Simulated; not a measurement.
**Run report: Pt3B, geometry relaxation (part 1 of 2)**

- system: Pt3B (Pm-3m, 4 atoms in the cell)
- method: DFT r2SCAN, scalar-relativistic, plane waves, PAW, no spin polarisation

The structure was made by swapping elements on the sites of another compound; it need not be a known phase. It belongs to a series of runs on one base structure; here: In -> B on all its sites, cell and atoms relaxed.

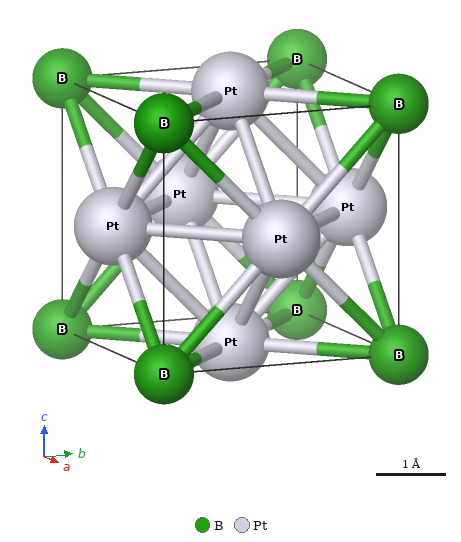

Fig. 1: The input geometry (ball-and-stick view of the cell of the calculation, seen slightly off an axis). An atom can appear more than once, as a periodic image. Near neighbours in the periodic cell (some may lie outside the picture): B has 12 Pt at 2.63 Å; Pt has 4 B at 2.63 Å and 8 Pt at 2.63 Å.

Input file:
```yaml
crystal:
  lattice:
    - [3.725033902, 0.0, 0.0]
    - [0.0, 3.725033902, 0.0]
    - [0.0, 0.0, 3.725033902]
  atoms:
    - { symbol: B, position: [0.0, 0.0, 0.0] }
    - { symbol: Pt, position: [0.5, 0.5, 0.0] }
    - { symbol: Pt, position: [0.0, 0.5, 0.5] }
    - { symbol: Pt, position: [0.5, 0.0, 0.5] }
basis:
  ecutwfc: 500
kpoints:
  mp_grid: { grid: [6, 6, 6] }
hamiltonian:
  xc: r2scan
scf:
  occupations: { method: gaussian, width: 0.1 }
output:
  forces: true
  stress: true
  eigenvalues: true
relax:
  adjacent_minimum: "off"
  f_tol: 0.05
  max_steps: 60
  cell: { stress_tol: 0.5 }
```

Machine: 1 thread of Intel Xeon @ 2.70GHz, 189 GiB of memory available, shared host.

Launched with:
```bash
dft run input.yaml --threads 1 --pin off --max-ram 2560MiB --backend cpu --events-out ev --progress --plain --runs-dir out
```

What the program printed:
```
Engine: dft, x86_64-unknown-linux-gnu
Pseudopotentials: kind: paw
Pseudopotential: B, paw, valence charge 3, recommended cutoff 500 eV (meta_gga), B.paw
Pseudopotential: Pt, paw, valence charge 18, recommended cutoff 500 eV (meta_gga), Pt.paw
Functional definition: r2SCAN
  parameter k0 = 0.174
  parameter k1 = 0.065
  parameter a1 = 4.9479
  exchange = r2scan_x(k0 = k0, k1 = k1, a1 = a1)
  correlation = r2scan_c
Crystal: 4 atoms, lattice volume = 51.688 Å³
Basis set: ecut = 500 eV, 1357 PW (Γ), exchange–correlation on 120×120×120 points (64 copies of the dense FFT grid, shifted against one another)
Bands: 35, of which v1, the nominal top of the filled ones, is band 29 counted from 1 (28 counted from 0)
Symmetry: 48 space group operations
Space group: Pm-3m (ITA 221), of the structure as read, at distance tolerance 3.7e-5 Å
k-points: 20 of 216
Non-local potential: B, projectors of the file, l = 0: 2, l = 1: 2, l = 2: 1
Non-local potential: Pt, projectors of the file, l = 0: 3, l = 1: 2, l = 2: 2, l = 3: 1
PAW form: soft (Blöchl's): semilocal exchange-correlation on the pseudo side does not see the compensation charge
PAW frozen core: B, regenerated for the run's functional (the file was generated under x = pbe(κ = 0.804, μ = 0.2195149727645171), c = pbe(β = 0.06672455060314922))
PAW frozen core: Pt, regenerated for the run's functional (the file was generated under x = pbe(κ = 0.804, μ = 0.2195149727645171), c = pbe(β = 0.06672455060314922))
PAW one-centre angular grid: B, 302 points (default); XC on 160 Gauss nodes
PAW one-centre angular grid: Pt, 590 points (default); XC on 160 Gauss nodes
Initial density: superposition of atomic densities (neutral atoms: chi_scale 0, normalization atom), corrected by the library's trained network
Initial wavefunctions: pseudopotential atomic-orbital guess
Functional: x = r2scan, c = r2scan; τ floored in thin density (d = 2e-4 eV/Å³)
SCF iter   1: F=—  HF=-37764.923931 eV  |F-HF|=—  |Δ(HF+E_count)|=         —  Δρ=1.80e-2  dr2=2.39e-1  dr2_τ=8.39e-2  ethr=1.77e-3  ⟨swp⟩=5.9  Hψ=2719  notcnv=0
preconditioner: auto → Resta (q_TF=auto, 2.773 Å⁻¹)  ε∞=11.6  [insulator: Δε(μ)=0.165 eV  Ē_g=9.104 eV  σ=0.100 eV  W_gap=0.66  n_scr=18 (ndim 8)  ℏωp=29.7 eV  f_vac=0.000  D(μ)=2.03/eV (n_scr^D=18)  ε∞_Penn≈11.6]
SCF iter   2: F=—  HF=-37764.916429 eV  |F-HF|=—  |Δ(HF+E_count)|=   7.50e-3  Δρ=6.73e-3  dr2=2.58e-2  dr2_τ=4.31e-3  ethr=4.19e-4  ⟨swp⟩=2.3  Hψ=1060  notcnv=0  defer=33
SCF iter   3: F=—  HF=-37764.914788 eV  |F-HF|=—  |Δ(HF+E_count)|=   1.64e-3  Δρ=2.11e-3  dr2=1.00e-3  dr2_τ=6.50e-5  ethr=4.52e-5  ⟨swp⟩=2.0  Hψ=884  notcnv=0  defer=33
SCF iter   4: F=—  HF=-37764.915483 eV  |F-HF|=—  |Δ(HF+E_count)|=   6.95e-4  Δρ=4.52e-4  dr2=8.02e-5  dr2_τ=3.30e-6  ethr=1.76e-6  ⟨swp⟩=2.0  Hψ=986  notcnv=0  defer=33
SCF iter   5: F=—  HF=-37764.915605 eV  |F-HF|=—  |Δ(HF+E_count)|=   1.22e-4  Δρ=1.42e-4  dr2=8.70e-6  dr2_τ=8.06e-7  ethr=1.41e-7  ⟨swp⟩=2.1  Hψ=1036  notcnv=0  defer=33
SCF iter   6: F=—  HF=-37764.915612 eV  |F-HF|=—  |Δ(HF+E_count)|=   7.31e-6  Δρ=2.20e-5  dr2=2.46e-7  dr2_τ=7.48e-8  ethr=1.53e-8  ⟨swp⟩=2.0  Hψ=995  notcnv=0  defer=33
SCF iter   7: F=-37764.915612 eV  HF=-37764.915612 eV  |F-HF|=7.09e-9  |Δ(HF+E_count)|=   1.07e-7  Δρ=3.87e-6  dr2=4.99e-9  dr2_τ=4.65e-10  ethr=1.75e-10  ⟨swp⟩=8.1  Hψ=2656  notcnv=0
SCF 1 converged in 7 iterations: F = -37764.915612 eV  dr2 = 4.99e-9
  greatest PAW one-centre occupation: 1.000 electrons in one spin orbital (limit 2), on the Pt atom at site 3 (counted from 0), in its partial waves of l = 0
relax step   1: F+E_penalty+E_count = -37764.91561231 eV  Δ(F+E_penalty+E_count) = +0.000e0 eV  max|allowed force component| = 6.193e-29 eV/Å  Δτ_max = 0.0000 Å  P = +16.224 GPa  Ω = 51.688 Å³  (7 SCF iters, dr2 threshold 1.00e-7 eV, accepted)
Crystal: 4 atoms, lattice volume = 58.227 Å³
Basis set: ecut = 500 eV, 1419 PW (Γ), exchange–correlation on 120×120×120 points (64 copies of the dense FFT grid, shifted against one another)
Initial density: handed on by an earlier stage of this run
Initial wavefunctions: those handed on with the density
iter 1 solved again at ethr=2.98e-4 eV; its pass at ethr=3.10e-3 eV (dr2=1.70e-1 eV) is discarded
SCF iter   1: F=—  HF=-37763.381737 eV  |F-HF|=—  |Δ(HF+E_count)|=         —  Δρ=1.60e-2  dr2=1.74e-1  dr2_τ=1.63e0  ethr=2.98e-4  ⟨swp⟩=1.0  Hψ=3208  notcnv=0
preconditioner: auto → Resta (q_TF=auto, 2.719 Å⁻¹)  ε∞=13.7  [insulator: Δε(μ)=0.137 eV  Ē_g=7.842 eV  σ=0.100 eV  W_gap=0.63  n_scr=18 (ndim 8)  ℏωp=28.0 eV  f_vac=0.000  D(μ)=2.54/eV (n_scr^D=26)  ε∞_Penn≈13.7]
SCF iter   2: F=—  HF=-37764.878963 eV  |F-HF|=—  |Δ(HF+E_count)|=    1.50e0  Δρ=7.70e-3  dr2=2.72e-2  dr2_τ=1.31e-2  ethr=2.98e-4  ⟨swp⟩=2.0  Hψ=1338  notcnv=0
SCF iter   3: F=—  HF=-37764.875640 eV  |F-HF|=—  |Δ(HF+E_count)|=   3.32e-3  Δρ=4.53e-3  dr2=1.04e-2  dr2_τ=9.37e-4  ethr=4.76e-5  ⟨swp⟩=1.0  Hψ=860  notcnv=0
SCF iter   4: F=—  HF=-37764.874377 eV  |F-HF|=—  |Δ(HF+E_count)|=   1.26e-3  Δρ=1.04e-3  dr2=5.42e-4  dr2_τ=6.62e-5  ethr=1.82e-5  ⟨swp⟩=2.8  Hψ=1235  notcnv=0
SCF iter   5: F=—  HF=-37764.874289 eV  |F-HF|=—  |Δ(HF+E_count)|=   8.88e-5  Δρ=2.55e-4  dr2=3.57e-5  dr2_τ=8.59e-7  ethr=9.50e-7  ⟨swp⟩=2.5  Hψ=1162  notcnv=0
SCF iter   6: F=—  HF=-37764.874281 eV  |F-HF|=—  |Δ(HF+E_count)|=   7.84e-6  Δρ=8.09e-5  dr2=3.95e-6  dr2_τ=4.22e-7  ethr=6.27e-8  ⟨swp⟩=2.1  Hψ=936  notcnv=0
SCF iter   7: F=-37764.874280 eV  HF=-37764.874280 eV  |F-HF|=2.29e-7  |Δ(HF+E_count)|=   5.15e-7  Δρ=2.62e-5  dr2=3.84e-7  dr2_τ=2.00e-8  ethr=7.02e-10  ⟨swp⟩=6.5  Hψ=3003  notcnv=0
SCF 2 converged in 7 iterations: F = -37764.874280 eV  dr2 = 3.84e-7
relax step   2: F+E_penalty+E_count = -37764.87428001 eV  Δ(F+E_penalty+E_count) = +4.133e-2 eV  max|allowed force component| = 9.885e-30 eV/Å  Δτ_max = 0.0000 Å  P = -14.319 GPa  Ω = 58.227 Å³  energy of the carried Pulay correction = -2.582e-3 eV  (7 SCF iters, dr2 threshold 4.00e-7 eV, rejected (line search))
Crystal: 4 atoms, lattice volume = 54.877 Å³
Basis set: ecut = 500 eV, 1365 PW (Γ), exchange–correlation on 120×120×120 points (64 copies of the dense FFT grid, shifted against one another)
iter 1 solved again at ethr=4.10e-5 eV; its pass at ethr=3.10e-3 eV (dr2=2.34e-2 eV) is discarded
SCF iter   1: F=—  HF=-37764.732499 eV  |F-HF|=—  |Δ(HF+E_count)|=         —  Δρ=6.01e-3  dr2=2.48e-2  dr2_τ=3.75e-1  ethr=4.10e-5  ⟨swp⟩=1.1  Hψ=3143  notcnv=0
preconditioner: auto → Resta (q_TF=auto, 2.746 Å⁻¹)  ε∞=12.7  [insulator: Δε(μ)=0.153 eV  Ē_g=8.426 eV  σ=0.100 eV  W_gap=0.65  n_scr=18 (ndim 8)  ℏωp=28.8 eV  f_vac=0.000  D(μ)=2.14/eV (n_scr^D=18)  ε∞_Penn≈12.7]
SCF iter   2: F=—  HF=-37765.049761 eV  |F-HF|=—  |Δ(HF+E_count)|=   3.17e-1  Δρ=2.46e-3  dr2=3.17e-3  dr2_τ=9.00e-4  ethr=4.10e-5  ⟨swp⟩=2.0  Hψ=1338  notcnv=0
SCF iter   3: F=—  HF=-37765.049790 eV  |F-HF|=—  |Δ(HF+E_count)|=   2.93e-5  Δρ=1.19e-3  dr2=5.76e-4  dr2_τ=6.91e-5  ethr=5.56e-6  ⟨swp⟩=1.4  Hψ=736  notcnv=0
SCF iter   4: F=—  HF=-37765.049890 eV  |F-HF|=—  |Δ(HF+E_count)|=   1.00e-4  Δρ=2.20e-4  dr2=1.61e-5  dr2_τ=1.24e-6  ethr=1.01e-6  ⟨swp⟩=2.5  Hψ=1106  notcnv=0
SCF iter   5: F=—  HF=-37765.049908 eV  |F-HF|=—  |Δ(HF+E_count)|=   1.81e-5  Δρ=6.50e-5  dr2=1.94e-6  dr2_τ=8.88e-8  ethr=2.82e-8  ⟨swp⟩=2.0  Hψ=1113  notcnv=0
SCF iter   6: F=—  HF=-37765.049902 eV  |F-HF|=—  |Δ(HF+E_count)|=   6.81e-6  Δρ=1.25e-5  dr2=8.36e-8  dr2_τ=4.81e-9  ethr=3.40e-9  ⟨swp⟩=2.0  Hψ=1019  notcnv=0
SCF iter   7: F=-37765.049902 eV  HF=-37765.049902 eV  |F-HF|=3.71e-10  |Δ(HF+E_count)|=   1.75e-9  Δρ=2.68e-6  dr2=3.85e-9  dr2_τ=1.53e-10  ethr=7.02e-12  ⟨swp⟩=3.5  Hψ=2882  notcnv=0
SCF 3 converged in 7 iterations: F = -37765.049902 eV  dr2 = 3.85e-9
relax step   3: F+E_penalty+E_count = -37765.04990156 eV  Δ(F+E_penalty+E_count) = -1.343e-1 eV  max|allowed force component| = 2.943e-29 eV/Å  Δτ_max = 0.0000 Å  P = -1.527 GPa  Ω = 54.877 Å³  energy of the carried Pulay correction = -1.299e-3 eV  (7 SCF iters, accepted)
Crystal: 4 atoms, lattice volume = 54.558 Å³
iter 1 solved again at ethr=4.73e-7 eV; its pass at ethr=3.10e-3 eV (dr2=2.70e-4 eV) is discarded
SCF iter   1: F=—  HF=-37765.048084 eV  |F-HF|=—  |Δ(HF+E_count)|=         —  Δρ=6.43e-4  dr2=2.69e-4  dr2_τ=3.79e-3  ethr=4.73e-7  ⟨swp⟩=2.0  Hψ=3058  notcnv=0
preconditioner: auto → Resta (q_TF=auto, 2.748 Å⁻¹)  ε∞=12.6  [insulator: Δε(μ)=0.155 eV  Ē_g=8.471 eV  σ=0.100 eV  W_gap=0.66  n_scr=18 (ndim 8)  ℏωp=28.9 eV  f_vac=0.000  D(μ)=2.14/eV (n_scr^D=18)  ε∞_Penn≈12.6]
SCF iter   2: F=—  HF=-37765.051589 eV  |F-HF|=—  |Δ(HF+E_count)|=   3.51e-3  Δρ=2.85e-4  dr2=4.00e-5  dr2_τ=1.30e-5  ethr=4.72e-7  ⟨swp⟩=2.0  Hψ=1203  notcnv=0
SCF iter   3: F=—  HF=-37765.051586 eV  |F-HF|=—  |Δ(HF+E_count)|=   2.71e-6  Δρ=1.51e-4  dr2=1.06e-5  dr2_τ=9.94e-7  ethr=7.02e-8  ⟨swp⟩=1.2  Hψ=712  notcnv=0
SCF iter   4: F=-37765.051587 eV  HF=-37765.051586 eV  |F-HF|=7.63e-8  |Δ(HF+E_count)|=   3.00e-8  Δρ=1.96e-5  dr2=1.52e-7  dr2_τ=1.80e-8  ethr=7.02e-10  ⟨swp⟩=3.5  Hψ=3165  notcnv=0
SCF 4 converged in 4 iterations: F = -37765.051587 eV  dr2 = 1.52e-7
relax step   4: F+E_penalty+E_count = -37765.05158657 eV  Δ(F+E_penalty+E_count) = -1.685e-3 eV  max|allowed force component| = 9.729e-30 eV/Å  Δτ_max = 0.0000 Å  P = -0.024 GPa  Ω = 54.558 Å³  energy of the carried Pulay correction = -1.172e-3 eV  (4 SCF iters, dr2 threshold 4.00e-7 eV, accepted)
Initial wavefunctions: pseudopotential atomic-orbital guess (no wavefunctions were taken with the density)
iter 1 solved again at ethr=3.82e-8 eV; its pass at ethr=3.10e-3 eV (dr2=2.18e-5 eV) is discarded
SCF iter   1: F=—  HF=-37765.052609 eV  |F-HF|=—  |Δ(HF+E_count)|=         —  Δρ=3.48e-4  dr2=3.03e-6  dr2_τ=1.83e-5  ethr=3.82e-8  ⟨swp⟩=3.9  Hψ=4464  notcnv=0
preconditioner: auto → Resta (q_TF=auto, 2.748 Å⁻¹)  ε∞=12.6  [insulator: Δε(μ)=0.155 eV  Ē_g=8.469 eV  σ=0.100 eV  W_gap=0.66  n_scr=18 (ndim 8)  ℏωp=28.9 eV  f_vac=0.000  D(μ)=2.14/eV (n_scr^D=18)  ε∞_Penn≈12.6]
SCF iter   2: F=—  HF=-37765.052847 eV  |F-HF|=—  |Δ(HF+E_count)|=   2.38e-4  Δρ=1.78e-4  dr2=7.47e-7  dr2_τ=5.24e-6  ethr=5.32e-9  ⟨swp⟩=2.0  Hψ=1007  notcnv=0
SCF iter   3: F=—  HF=-37765.052935 eV  |F-HF|=—  |Δ(HF+E_count)|=   8.89e-5  Δρ=1.28e-5  dr2=1.32e-8  dr2_τ=3.04e-8  ethr=1.31e-9  ⟨swp⟩=2.0  Hψ=1027  notcnv=0
SCF iter   4: F=-37765.052936 eV  HF=-37765.052936 eV  |F-HF|=7.47e-9  |Δ(HF+E_count)|=   3.34e-7  Δρ=2.66e-6  dr2=1.38e-9  dr2_τ=4.28e-10  ethr=7.02e-12  ⟨swp⟩=5.3  Hψ=2665  notcnv=0
SCF 5 converged in 4 iterations: F = -37765.052936 eV  dr2 = 1.38e-9
  greatest PAW one-centre occupation: 1.000 electrons in one spin orbital (limit 2), on the Pt atom at site 1 (counted from 0), in its partial waves of l = 0
relax step   5: F+E_penalty+E_count = -37765.05293575 eV  Δ(F+E_penalty+E_count) = -1.349e-3 eV  max|allowed force component| = 1.183e-29 eV/Å  Δτ_max = 0.0000 Å  P = -0.009 GPa  Ω = 54.558 Å³  stress off target by 8.56e-3 GPa  SCF on the basis re-selected at this cell (its energy is not comparable with the rows above)  (4 SCF iters)
```

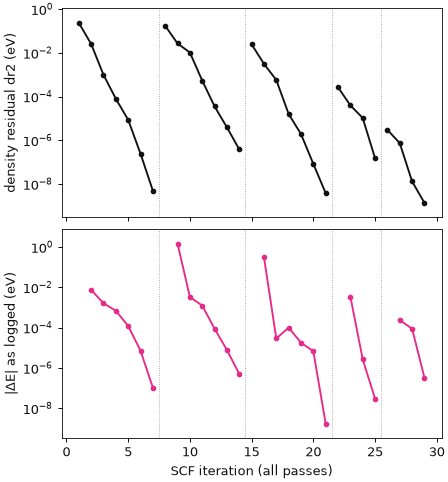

Fig. 2: Convergence of the self-consistent field: density residual dr2 and size of the energy change against the SCF iteration. The dotted lines part the SCF passes of the relaxation: geometry steps, rejected trials and re-solves on a re-selected basis. The 5 passes take 4 to 7 iterations each, 29 in all.

Timing: the r2SCAN cell relaxation behind this (4 atoms in its input) took 19 s (wall time) on one thread of Intel Xeon at 2.7 GHz. The machine was shared with other jobs. The program was a development build.
